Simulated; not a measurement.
# KMnF₃: exchange against distance

KMnF₃, cubic, space group Pm3̄m (No. 221), a = 4.189 Å. The couplings belong to the antiferromagnetic state, computed with LDA+U (a plane-wave cutoff of 420 eV and 3 × 6 × 6 k-points for the magnetic cell of 10 atoms), with U = 4 eV on Mn d; the moments are 4.17 μB on Mn, counted near the atoms alone. They come from small turns of the moments, whose directions were held while everything else could respond. J is defined by E = −Σ J(ij) e(i)·e(j), with unit vectors along the moments and each pair counted twice, so positive values favour parallel moments.

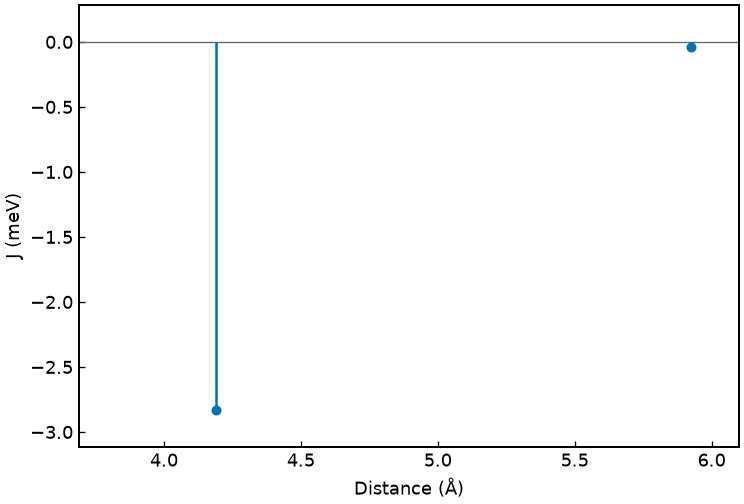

Pairs Mn–Mn at 4.19 Å (6 neighbours) have the strongest coupling: −2.83 meV, which favours antiparallel moments. No pair farther apart than 4.19 Å has more than a tenth of the largest coupling (pairs were taken out to 11.9 Å). As a check, the couplings were set against total energies of other collinear orders: the costliest of the three lies 34.9 meV a magnetic atom above this state in self-consistent runs, and 34.0 meV by the couplings. In experiment too, the crystal is an antiferromagnet.

Wall times of the underlying runs (LDA+U, spin-polarised, KMnF3, cutoff 420 eV), all on 4 threads of Arm Neoverse V2, shared host:

| run | atoms | k-mesh | wall time |
| --- | --- | --- | --- |
| SCF | 5 | 6×6×6 | 2.5 s |
| SCF | 10 | 6×3×6 | 4.7 s |
| SCF | 10 | 6×6×3 | 3.8 s |
| SCF, exchange couplings and bands, from a saved state | 10 | 3×6×6 | 2.1 min |

Each time is that of one step. Some steps read the files of earlier runs, which need not all be listed here.
